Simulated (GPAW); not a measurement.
# How Au absorbs and reflects light

Aim: the dielectric function of Au, and the optical constants that follow from it. The cell comes from an older database entry, whose edges can differ from later determinations, mostly by under a per cent.

Calculated with GPAW 26.7.0; DFT, LDA, plane-wave PAW (GPAW data sets), scalar-relativistic, RPA, optical limit.

The database entry behind the starting cell differs from later determinations by our own check (0.1 to 0.3 % short, probably kX units), so it need not match the best structure at ambient conditions.

## Step 1: Set-up

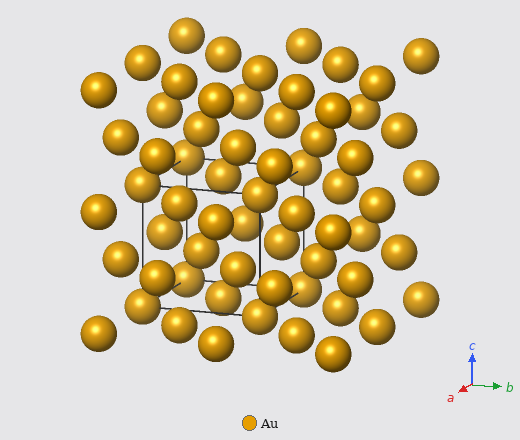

The starting structure, seen slightly off an axis (gold orange). 2×2×2 cells are drawn. This picture shows the conventional cell, with its axes. Some periodic images of atoms are drawn too.

## Step 2: Ground state

First the ground state: is it a metal or has it a gap?

This step: DFT, LDA, plane-wave PAW (GPAW data sets), scalar-relativistic, ground state (GPAW 26.7.0).

Contents of gs.py:

```python
from ase import Atoms
from ase.dft.bandgap import bandgap
from gpaw import GPAW, PW, FermiDirac

atoms = Atoms(['Au'],
              cell=[[0.000000000000, 2.035000000000, 2.035000000000],
                    [2.035000000000, 0.000000000000, 2.035000000000],
                    [2.035000000000, 2.035000000000, 0.000000000000]],
              scaled_positions=[[0.000000000000, 0.000000000000, 0.000000000000]],
              pbc=[True, True, True])
atoms.calc = GPAW(mode=PW(500), xc='LDA', kpts={'size': (9, 9, 9), 'gamma': True},
                  occupations=FermiDirac(0.05), maxiter=150, txt='gs.txt')
print('energy (eV)', atoms.get_potential_energy())
print('Fermi level (eV)', atoms.calc.get_fermi_level())
print('valence electrons', atoms.calc.get_number_of_electrons())
print('gap (eV)', bandgap(atoms.calc, output=None)[0])
print('direct gap (eV)', bandgap(atoms.calc, direct=True, output=None)[0])
atoms.calc.write('gs.gpw')
```

Command:

```sh
$ OMP_NUM_THREADS=1 python gs.py
```

Numbers of over 12 decimals in the logs are rounded to 6 here.

The log of the run:

```text
__  _  _
 | _ |_)|_||  |
 |__||  | ||/\| - 26.7.0

Versions:
  Python: 3.12.14
  ASE:    3.29.0
  Numpy:  2.5.5
  Scipy:  1.18.1
  Libxc:  7.0.0

Input parameters:
  mode=PW(ecut=500.0),
  kpts=MonkhorstPack(size=(9, 9, 9), gamma=True),
  maxiter=150,
  occupations=Occupations(name='fermi-dirac', width=0.05, fixmagmom=False),
  xc=XC(name='LDA')

Diagonalizing LCAO Hamiltonian
Converting LCAO to pw mode

       Au

Atoms  # Å, Bohr magnetons
|   | symbol |        x |        y |        z |    initial magnetic moments |
| 0 |     Au | 0.000000 | 0.000000 | 0.000000 | ( 0.0000,  0.0000,  0.0000) |

Unit cell  # Å
| periodic |        x |        y |        z |  lengths |    angles |
|      yes | 0.000000 | 2.035000 | 2.035000 | 2.877925 | 60.000000 |
|      yes | 2.035000 | 0.000000 | 2.035000 | 2.877925 | 60.000000 |
|      yes | 2.035000 | 2.035000 | 0.000000 | 2.877925 | 60.000000 |

Number of symmetries: 48
Symmetry operations  # r_c * U_cc + t_c -> r_c
|    | kind |            matrix            |
|  0 |  σ   |  1, 0, 0,  1, 0,-1,  1,-1, 0 |
|  1 |  C2  |  1, 0, 0,  1,-1, 0,  1, 0,-1 |
|  2 |  E   |  1, 0, 0,  0, 1, 0,  0, 0, 1 |
|  3 |  σ   |  1, 0, 0,  0, 0, 1,  0, 1, 0 |
|  4 |  C4  |  1, 0,-1,  1, 0, 0,  1,-1, 0 |
|  5 |  S6  |  1, 0,-1,  1,-1, 0,  1, 0, 0 |
|  6 |  σ   |  1, 0,-1,  0, 1,-1,  0, 0,-1 |
|  7 |  C3  |  1, 0,-1,  0, 0,-1,  0, 1,-1 |
|  8 |  S6  |  1,-1, 0,  1, 0, 0,  1, 0,-1 |
|  9 |  C4  |  1,-1, 0,  1, 0,-1,  1, 0, 0 |
| 10 |  C3  |  1,-1, 0,  0,-1, 1,  0,-1, 0 |
| 11 |  σ   |  1,-1, 0,  0,-1, 0,  0,-1, 1 |
| 12 |  σ   |  0, 1, 0,  1, 0, 0,  0, 0, 1 |
| 13 |  C4  |  0, 1, 0,  0, 1,-1, -1, 1, 0 |
| 14 |  C3  |  0, 1, 0,  0, 0, 1,  1, 0, 0 |
| 15 |  S6  |  0, 1, 0, -1, 1, 0,  0, 1,-1 |
| 16 |  C2  |  0, 1,-1,  1, 0,-1,  0, 0,-1 |
| 17 |  σ   |  0, 1,-1,  0, 1, 0, -1, 1, 0 |
| 18 |  S4  |  0, 1,-1,  0, 0,-1,  1, 0,-1 |
| 19 |  C4  |  0, 1,-1, -1, 1, 0,  0, 1, 0 |
| 20 |  C3  |  0, 0, 1,  1, 0, 0,  0, 1, 0 |
| 21 |  σ   |  0, 0, 1,  0, 1, 0,  1, 0, 0 |
| 22 |  S6  |  0, 0, 1,  0,-1, 1, -1, 0, 1 |
| 23 |  C4  |  0, 0, 1, -1, 0, 1,  0,-1, 1 |
| 24 |  S4  |  0, 0,-1,  1, 0,-1,  0, 1,-1 |
| 25 |  C3  |  0, 0,-1,  0, 1,-1,  1, 0,-1 |
| 26 |  C2  |  0, 0,-1,  0,-1, 0, -1, 0, 0 |
| 27 |  S6  |  0, 0,-1, -1, 0, 0,  0,-1, 0 |
| 28 |  S4  |  0,-1, 1,  1,-1, 0,  0,-1, 0 |
| 29 |  C4  |  0,-1, 1,  0, 0, 1, -1, 0, 1 |
| 30 |  C2  |  0,-1, 1,  0,-1, 0,  1,-1, 0 |
| 31 |  σ   |  0,-1, 1, -1, 0, 1,  0, 0, 1 |
| 32 |  C3  |  0,-1, 0,  1,-1, 0,  0,-1, 1 |
| 33 |  S6  |  0,-1, 0,  0, 0,-1, -1, 0, 0 |
| 34 |  S4  |  0,-1, 0,  0,-1, 1,  1,-1, 0 |
| 35 |  C2  |  0,-1, 0, -1, 0, 0,  0, 0,-1 |
| 36 |  C2  | -1, 1, 0,  0, 1, 0,  0, 1,-1 |
| 37 |  S6  | -1, 1, 0,  0, 1,-1,  0, 1, 0 |
| 38 |  S4  | -1, 1, 0, -1, 0, 1, -1, 0, 0 |
| 39 |  C3  | -1, 1, 0, -1, 0, 0, -1, 0, 1 |
| 40 |  S6  | -1, 0, 1,  0, 0, 1,  0,-1, 1 |
| 41 |  C2  | -1, 0, 1,  0,-1, 1,  0, 0, 1 |
| 42 |  C3  | -1, 0, 1, -1, 1, 0, -1, 0, 0 |
| 43 |  S4  | -1, 0, 1, -1, 0, 0, -1, 1, 0 |
| 44 |  C2  | -1, 0, 0,  0, 0,-1,  0,-1, 0 |
| 45 |  i   | -1, 0, 0,  0,-1, 0,  0, 0,-1 |
| 46 |  σ   | -1, 0, 0, -1, 1, 0, -1, 0, 1 |
| 47 |  C2  | -1, 0, 0, -1, 0, 1, -1, 1, 0 |

BZ-sampling:
  Number of BZ points: 729
  Number of IBZ points: 35

  Monkhorst-Pack size: [9, 9, 9]
  Monkhorst-Pack shift: [0, 0, 0]

K-points  # in reciprocal-cell coordinates
|     |                                coordinates |     weight |
|   0 | (  0.00000000,   0.00000000,   0.00000000) | 0.00137174 |
|   1 | (  0.11111111,   0.11111111,   0.00000000) | 0.00823045 |
|   2 | (  0.11111111,   0.11111111,   0.11111111) | 0.01097394 |
|   3 | (  0.22222222,   0.11111111,   0.11111111) | 0.01646091 |
|   4 | (  0.22222222,   0.22222222,   0.00000000) | 0.00823045 |
|   5 | (  0.22222222,   0.22222222,   0.11111111) | 0.03292181 |
|   6 | (  0.22222222,   0.22222222,   0.22222222) | 0.01097394 |
|   7 | (  0.33333333,   0.22222222,   0.11111111) | 0.03292181 |
|   8 | (  0.33333333,   0.22222222,   0.22222222) | 0.03292181 |
|   9 | (  0.33333333,   0.33333333,  -0.33333333) | 0.01646091 |
| ... |                                            |            |
|  34 | (  0.44444444,   0.44444444,   0.44444444) | 0.01097394 |

Plane wave coefficients: 440
Cutoff: 500.0 eV

Spin-components: 1 (collinear spins)
Bands:           9
Projectors:      6
Spin-degeneracy: 2
Datatype:        complex128

Parallelization:
  kpt:    1
  domain: 1
  band:   1

Density:
  Valence electrons: 11.0
  Components: 1
  Grid points: [15 15 15]
  Charge: 0.0  # |e|

Potential:
  Grid points: [15 15 15]

species:
  Au:
    name:    Gold
    id:
    Z:       79.0
    valence: 11
    core:    68
    charge:  0.0  # [|e|]
    compensation charges:
      type: gauss
      rc: 0.42  # [Å]
      lmax: 2
    cutoffs:
      filter: 2.33  # [Å]
      core: 2.81  # [Å]
    projectors
    | kind |    occ | energy [eV] | rcut [Å] |
    |   6s |  1.000 |      -6.048 |    1.323 |
    |   6p |  0.000 |      -0.888 |    1.323 |
    |   5d | 10.000 |      -7.129 |    1.323 |
    |    s |        |      21.163 |    1.323 |
    |    p |        |      26.323 |    1.323 |
    |    d |        |      20.082 |    1.323 |

    Using partial waves for Au as LCAO basis

Reference energy: -516313.572935  # eV

eigensolver:
  PPCG
  Converge bands: occupied
  niter=2

density mixing:
  MSR1-Mixer
  Pratt-step length: 0.05
  Maximum mixing coefficient: 0.75
  Old densities: 10
  SVD Regularization: 0.005
  Good broyden scale: 1.0
  Trust region scale: 1.0
  Backstep threshold: 4.0
  History deletion threshold: 6.0
  Fourier metric: weight=20.0, sigma=0.015

occupation numbers:
  Fermi-Dirac:
    width: 0.0500  # eV

poisson solver:
  ecut: 4000.0  # eV

xc functional:
  name: None

convergence criteria:
- Maximum [total energy] change in last 3 cyles: 0.0005 eV / valence electron
- Maximum integral of absolute [dens]ity change: 0.0001 electrons / valence electron
- Maximum integral of absolute [eigenst]ate change: 4e-08 eV^2 / valence electron
maximum number of iterations: 150

SCF iterations
|iter     |      energy | eigst |  dens |
|iter:   1||   -4.739915 | -0.22 |       |
|iter:   2||   -4.668267 | -2.37 | -1.07 |
|iter:   3||   -4.393001 | -1.49 | -1.12 |
|iter:   4||   -4.389082 | -4.02 | -2.12 |
|iter:   5||   -4.387467 | -4.35 | -2.37 |
|iter:   6||   -4.387467c| -6.61 | -4.09c|
|iter:   7||   -4.387467c| -7.43c| -4.28c|

Converged in 7 steps
SCF loop duration: 2.047 s (0.292 s/step)
Energy contributions relative to reference atoms: (reference = -516313.572935)

Energy contributions:
  Kinetic:          -7.086459
  Coulomb:           5.873653
  Zero:              0.141825
  External:          0.000000
  Xc:               -3.316236
  Entropy:          -0.000500
  Spinorbit:         0.000000
  ----------------------------
  Free energy:      -4.387717
  Extrapolated:     -4.387467

dipole moment: (-13.967032, -13.967032, -13.967032)  # |e|*Ang

Fermi level: 9.736
Eigenvalues  # (at kpt = [0.000, 0.000, 0.000])
| band index |      eig [eV] | occ [0-2] |
|          0 |        -0.267 |     2.000 |
|          1 |         5.037 |     2.000 |
|          2 |         5.037 |     2.000 |
|          3 |         5.037 |     2.000 |
|          4 |         6.600 |     2.000 |
|          5 |         6.600 |     2.000 |
|          6 |        29.573 |     0.000 |
|          7 |        29.573 |     0.000 |
|          8 |        29.573 |     0.000 |

No gap
No difference between direct/indirect transitions

--- standard output ---
energy (eV) -4.387467
Fermi level (eV) 9.735987
valence electrons 11.0
gap (eV) 0.0
direct gap (eV) 0.0
```

It took 3.6 s on 1 thread of Arm Neoverse V1, shared host; peak memory 0.12 GiB.

Numbers from this step:

| Item | Value |
| --- | --- |
| energy | -4.387 eV |
| Fermi energy | 9.736 eV |
| electrons | 11 |

There are states at the Fermi level within the smearing, so the occupations stay smeared and the carriers get a Drude term.

## Step 3: Bands for the response

At the fixed density, many empty bands are solved on the mesh of the response, since the spectrum sums over them.

This step: DFT, LDA, plane-wave PAW (GPAW data sets), scalar-relativistic, bands at fixed density (GPAW 26.7.0).

Contents of nscf.py:

```python
from ase.dft.bandgap import bandgap
from gpaw import GPAW, FermiDirac

calc = GPAW('gs.gpw').fixed_density(kpts={'size': (15, 15, 15), 'gamma': True}, nbands=28, convergence={'bands': 22},
                                    occupations=FermiDirac(0.05), txt='nscf.txt')
print('gap (eV)', bandgap(calc, output=None)[0])
print('direct gap (eV)', bandgap(calc, direct=True, output=None)[0])
print('top band over the Fermi level (eV)', min(calc.get_eigenvalues(kpt=k)[21] for k in range(len(calc.get_ibz_k_points()))) - calc.get_fermi_level())
calc.write('full.gpw', mode='all')
```

Command:

```sh
$ OMP_NUM_THREADS=1 python nscf.py
```

The log of the run:

```text
Diagonalizing LCAO Hamiltonian
Converting LCAO to pw mode
convergence criteria:
- Maximum integral of absolute [eigenst]ate change: 4e-08 eV^2 / valence electron
maximum number of iterations: 150

SCF iterations
|iter     |      energy | eigst |  dens |
|iter:   1||             | +3.24 |       |
|iter:   2||             | +1.44 |       |
|iter:   3||             | -0.57 |       |
|iter:   4||             | -2.20 |       |
|iter:   5||             | -3.80 |       |
|iter:   6||             | -5.21 |       |
|iter:   7||             | -6.19 |       |
|iter:   8||             | -6.98 |       |
|iter:   9||             | -7.54c|       |
SCF steps: 9
  __  _  _
 | _ |_)|_||  |
 |__||  | ||/\| - 26.7.0

Versions:
  Python: 3.12.14
  ASE:    3.29.0
  Numpy:  2.5.5
  Scipy:  1.18.1
  Libxc:  7.0.0

Input parameters:
  mode=PW(ecut=500.0),
  convergence={'bands': 22},
  gpts=array([15, 15, 15]),
  kpts=MonkhorstPack(size=(15, 15, 15), gamma=True),
  maxiter=150,
  nbands=28,
  occupations=Occupations(name='fermi-dirac', width=0.05, fixmagmom=False),
  parallel={},
  xc=XC(name='LDA')

--- standard output ---
gap (eV) 0.0
direct gap (eV) 0.0
top band over the Fermi level (eV) 46.242790
```

Elapsed: 24 s, on 1 thread; peak memory 0.16 GiB.

## Step 4: Dielectric function, RPA

Local fields let the induced charge screen the field inside the cell, which as a rule lowers ε, most along directions where the density is uneven.

This step: DFT, LDA, plane-wave PAW (GPAW data sets), scalar-relativistic, RPA, optical limit (GPAW 26.7.0).

Contents of df.py:

```python
from gpaw.response.df import DielectricFunction

df = DielectricFunction('full.gpw', frequencies={'type': 'nonlinear', 'domega0': 0.03, 'omega2': 8},
                        ecut=50,
                        eta=0.15,
                        nbands=22,
                        rate=0.05,
                        txt='df.txt')
for direction in ['x']:
    df.get_dielectric_function(xc='RPA', direction=direction, filename=f'df_{direction}.csv')
```

Command:

```sh
$ OMP_NUM_THREADS=1 python df.py
```

The log of the run:

```text
Using integrator: PointIntegrator
NonLinearFrequencyDescriptor(from 0.000 to 65.973 eV, 499 points)
Nonperiodic BCs:  [False False False]
Using integrator: PointIntegrator
NonLinearFrequencyDescriptor(from 0.000 to 65.973 eV, 499 points)
Nonperiodic BCs:  [False False False]
Using integrator: PointIntegrator

Calculating chi0 body with:
    Ground state adapter containing:
    Number of spins: 1
    Number of kpoints: 3375
    Number of irreducible kpoints: 120
    Number of completely occupied states: 5
    Number of partially occupied states: 6

    Linear response parametrization:
    q_c: [0.0, 0.0, 0.0]
    Number of frequency points: 499
    Planewave cutoff: 50.0
    Number of bands: 22
    Number of planewaves: 15
    Broadening (eta): 0.15

Integrating chi0 body.

Symmetries of q_c:
    Direct symmetries (Uq -> q): 48
    Indirect symmetries (TUq -> q): 0
In total 48 allowed symmetries.

120 groups of equivalent kpoints. 96.444444% reduction.

Integral kind: spectral function

Calculating chi0 optical extensions with:
    Ground state adapter containing:
    Number of spins: 1
    Number of kpoints: 3375
    Number of irreducible kpoints: 120
    Number of completely occupied states: 5
    Number of partially occupied states: 6

    Linear response parametrization:
    Number of frequency points: 499
    Planewave cutoff: 50.0
    Number of bands: 22
    Number of planewaves: 15
    Broadening (eta): 0.15
Integrating chi0 head and wings.

Symmetries of q_c:
    Direct symmetries (Uq -> q): 48
    Indirect symmetries (TUq -> q): 0
In total 48 allowed symmetries.

120 groups of equivalent kpoints. 96.444444% reduction.

Integral kind: spectral function wings

Calculating drude chi0 with:
    Number of frequency points:499
    Plasma frequency decay rate: 0.05 eV

    Ground state adapter containing:
    Number of spins: 1
    Number of kpoints: 3375
    Number of irreducible kpoints: 120
    Number of completely occupied states: 5
    Number of partially occupied states: 6

Symmetries of q_c:
    Direct symmetries (Uq -> q): 48
    Indirect symmetries (TUq -> q): 0
In total 48 allowed symmetries.

120 groups of equivalent kpoints. 96.444444% reduction.

Integral kind: intraband
Plasma frequency:
[[5.17-0.j 0.  -0.j 0.  -0.j]
 [0.  -0.j 5.17-0.j 0.  -0.j]
 [0.  -0.j 0.  -0.j 5.17-0.j]]
```

Wall time 5.2 s (1 thread); peak memory 0.18 GiB.

The Im ε, E ∥ x has structure finer than the step of the table below, so its rows give means over 1 eV, whole bins alone (the curve runs from 0.305 to 14.0 eV). Peaks (eV: height): 2.0: 6.80, 3.1: 9.50, 3.5: 7.51, 6.9: 5.10.

Sum at mesh points, not converged in k. Im ε, E ∥ x against photon energy; means over each step:

| photon energy (eV) | Im ε, E ∥ x |
| --- | --- |
| 1 | 5.07 |
| 2 | 4.98 |
| 3 | 7.33 |
| 4 | 5.52 |
| 5 | 4.47 |
| 6 | 3.85 |
| 7 | 4.63 |
| 8 | 3.99 |
| 9 | 3.14 |
| 10 | 2.19 |
| 11 | 1.79 |
| 12 | 1.90 |
| 13 | 1.89 |

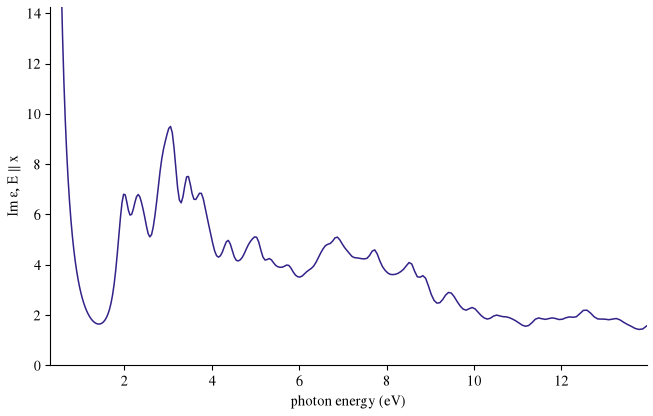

Im ε, E ∥ x, plotted against photon energy. Below 1 eV the curve runs off the scale.

Values under 1 per cm are given as 1; sum at mesh points, not converged in k. Absorption coefficient, E ∥ x against photon energy:

| photon energy (eV) | absorption coefficient, E ∥ x (1/cm) |
| --- | --- |
| 1.01 | 4.3e5 |
| 1.99 | 2.8e5 |
| 3.02 | 5.6e5 |
| 3.98 | 6.5e5 |
| 4.98 | 7.0e5 |
| 6.02 | 6.4e5 |
| 6.99 | 1.0e6 |
| 8.03 | 1.1e6 |
| 9.02 | 1.2e6 |
| 10.03 | 1.1e6 |
| 11.03 | 9.9e5 |
| 12.02 | 1.0e6 |
| 13.00 | 1.2e6 |

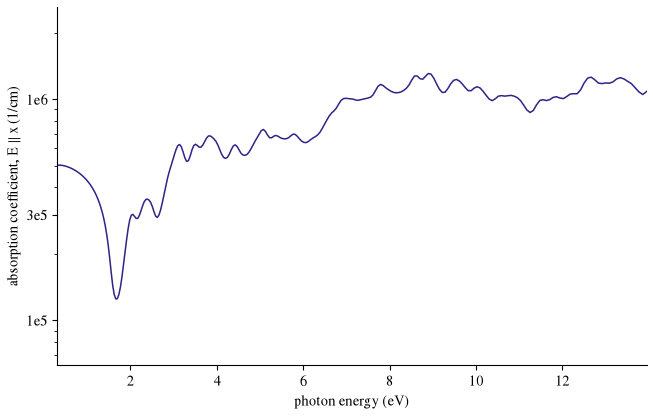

Absorption coefficient, E ∥ x against photon energy.

The loss function −Im 1/ε at q → 0, E ∥ x has structure finer than the step of the table below, so its rows give means over 0.5 eV, whole bins alone (the curve runs from 0.305 to 14.0 eV). Peaks (eV: height): 1.56: 0.536, 11.10: 0.613, 13.77: 0.676.

Sum at mesh points, not converged in k. Loss function −Im 1/ε at q → 0, E ∥ x against energy loss; means over each step:

| energy loss (eV) | loss function −Im 1/ε at q → 0, E ∥ x |
| --- | --- |
| 1.0 | 0.0114 |
| 1.5 | 0.234 |
| 2.0 | 0.120 |
| 2.5 | 0.121 |
| 3.0 | 0.102 |
| 3.5 | 0.138 |
| 4.0 | 0.190 |
| 4.5 | 0.200 |
| 5.0 | 0.193 |
| 5.5 | 0.224 |
| 6.0 | 0.224 |
| 6.5 | 0.184 |
| 7.0 | 0.202 |
| 7.5 | 0.225 |
| 8.0 | 0.260 |
| 8.5 | 0.260 |
| 9.0 | 0.329 |
| 9.5 | 0.373 |
| 10.0 | 0.461 |
| 10.5 | 0.516 |
| 11.0 | 0.571 |
| 11.5 | 0.509 |
| 12.0 | 0.495 |
| 12.5 | 0.463 |
| 13.0 | 0.533 |
| 13.5 | 0.607 |

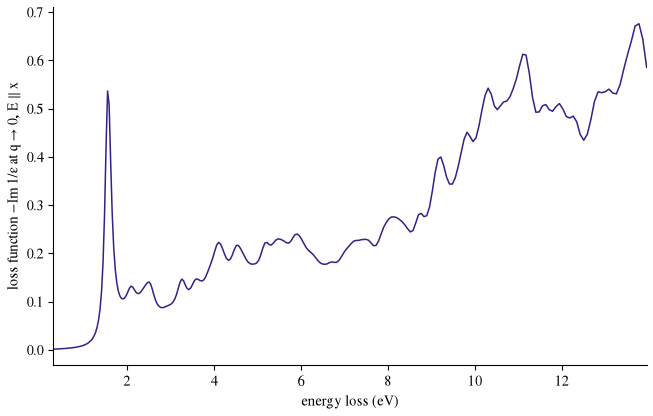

Loss function −Im 1/ε at q → 0, E ∥ x against energy loss.

The reflectivity at normal incidence, E ∥ x has structure finer than the step of the table below, so its rows give means over 1 eV, whole bins alone (the curve runs from 0.305 to 14.0 eV). Peaks (eV: height): 2.3: 29.5, 3.1: 37.7, 3.8: 34.2, 5.1: 26.9, 7.8: 28.9, 9.0: 31.8, 9.6: 27.4.

Sum at mesh points, not converged in k. Reflectivity at normal incidence, E ∥ x against photon energy; means over each step:

| photon energy (eV) | reflectivity at normal incidence, E ∥ x (%) |
| --- | --- |
| 1 | 87.9 |
| 2 | 24.9 |
| 3 | 31.6 |
| 4 | 29.2 |
| 5 | 23.9 |
| 6 | 20.5 |
| 7 | 25.5 |
| 8 | 26.1 |
| 9 | 27.6 |
| 10 | 22.9 |
| 11 | 16.1 |
| 12 | 14.2 |
| 13 | 17.2 |

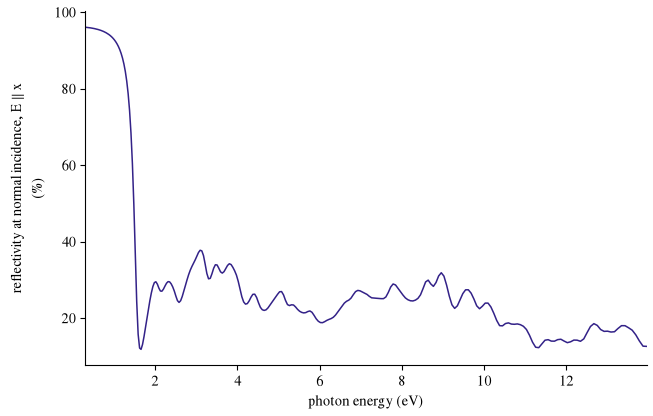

Reflectivity at normal incidence, E ∥ x, plotted against photon energy.

The Im ε, E ∥ x has structure finer than the step of the table below, so its rows give means over 1 eV, whole bins alone (the curve runs from 0.305 to 14.0 eV). Peaks (eV: height): without local fields 2.0: 6.88, 3.1: 9.55, 3.5: 7.47, 6.9: 5.03; with local fields 2.0: 6.80, 3.1: 9.50, 3.5: 7.51, 6.9: 5.10.

Sum at mesh points, not converged in k. Im ε, E ∥ x against photon energy; means over each step:

| photon energy (eV) | without local fields | with local fields |
| --- | --- | --- |
| 1 | 5.07 | 5.07 |
| 2 | 5.04 | 4.98 |
| 3 | 7.36 | 7.33 |
| 4 | 5.54 | 5.52 |
| 5 | 4.46 | 4.47 |
| 6 | 3.85 | 3.85 |
| 7 | 4.60 | 4.63 |
| 8 | 3.97 | 3.99 |
| 9 | 3.14 | 3.14 |
| 10 | 2.21 | 2.19 |
| 11 | 1.85 | 1.79 |
| 12 | 2.03 | 1.90 |
| 13 | 2.05 | 1.89 |

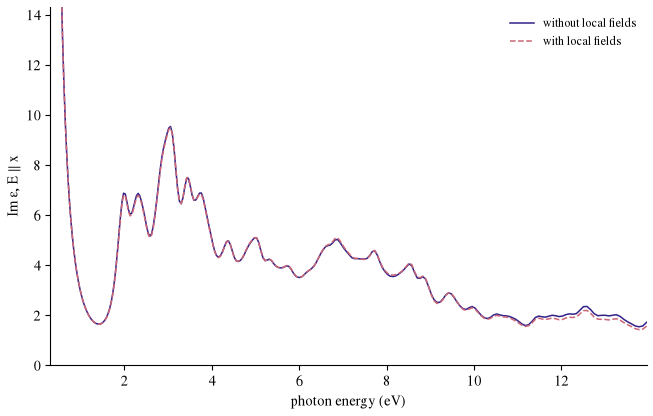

Im ε, E ∥ x against photon energy. Below 1 eV the curve runs off the scale.

From ε follow the optical constants at some laser and lamp lines:

| wavelength (nm) | n | k | R (%) | 1/α |
| --- | --- | --- | --- | --- |
| 1550 | 0.47 | 5.749 | 94.7 | 21 nm |
| 800 | 0.83 | 1.078 | 26.5 | 59 nm |
| 633 | 2.44 | 1.347 | 28.5 | 37 nm |
| 532 | 2.31 | 1.466 | 29.5 | 29 nm |
| 405 | 2.47 | 1.920 | 37.2 | 17 nm |
| 248 | 1.83 | 1.394 | 26.5 | 14 nm |
| 193 | 1.89 | 1.120 | 21.3 | 14 nm |

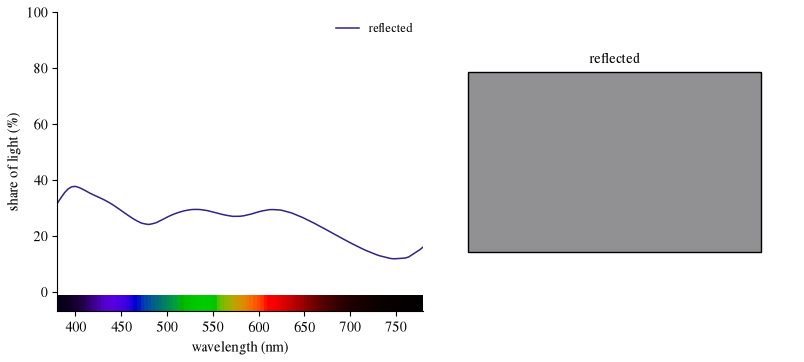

Light reflected across the visible range, with the colour that it makes of daylight (sRGB).

In reflection the computed colour is grey: x = 0.312, y = 0.326, luminous reflectivity 28 %.

## Step 5: Summary of results

In words: At this level (LDA, RPA) Au is a metal. The mesh is too coarse to trust the carriers' weight, the reflectivity or the colour to better than tens of per cent. In reflection the computed colour is grey: x = 0.312, y = 0.326, luminous reflectivity 28 %. The carriers' damping of 0.05 eV is typed, not computed; it shapes the response at the lowest energies. Spin-orbit coupling is left out although heavy atoms are present. In this version of GPAW the matrix elements of the optical limit are incomplete, which can lower ε − 1 by up to a tenth where first-row anions or d states rule, and shift it by more in d metals. GPAW's carrier term has the form −ωp²/(ω + i·rate)², which damps like twice the rate and fails at low energy, so the curves leave the lowest energies out. The sum runs over mesh points 0.18 Å⁻¹ apart with no interpolation, so peaks are partly noise of the mesh, and the Drude plasma energy, a sum over the Fermi surface, isn't converged.

[Machine, clock and banner lines and Python warnings are left out of the logs.]

[Logs are printed without paths, hosts, clocks, repeated set-up lines and the standing remarks that a program may print on its own settings, such as how far it seeks lower states.]

[Hosts, paths, dates, database ids (printed as entryN), source tags and the programs' standing remarks are cut or masked in the printed files.]
